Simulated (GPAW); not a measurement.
# CsPbCl₃: electron bands

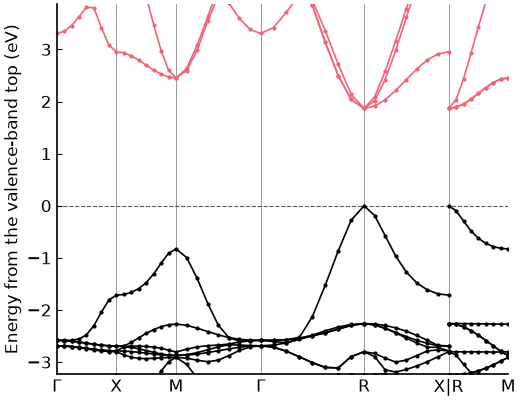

CsPbCl₃ (space group Pm3̄m, No. 221), a = 5.605 Å. The bands below were calculated in GPAW with the PBE functional (a plane-wave cutoff of 450 eV). Dots are the computed points. Zero is the top of the valence band.

Both band edges lie at R on this path. The gap is 1.87 eV and direct on this path, to within 0.01 eV. PBE as a rule gives too small a gap, so the measured one is probably larger. The run leaves out spin–orbit coupling, which for Pb splits and shifts bands noticeably.

Wall times in the study that this comes from, which may hold more runs than are used here (GPAW, PBE, CsPbCl3, 5 atoms, cutoff 450 eV), all on 8 MPI ranks of Arm Neoverse V1, shared host:

| run | k-mesh | wall time |
| --- | --- | --- |
| SCF | 4×4×4 | 8.9 s |
| bands | – | 21 s |

Each time is that of one step. Some steps read the files of earlier runs, which need not all be listed here.
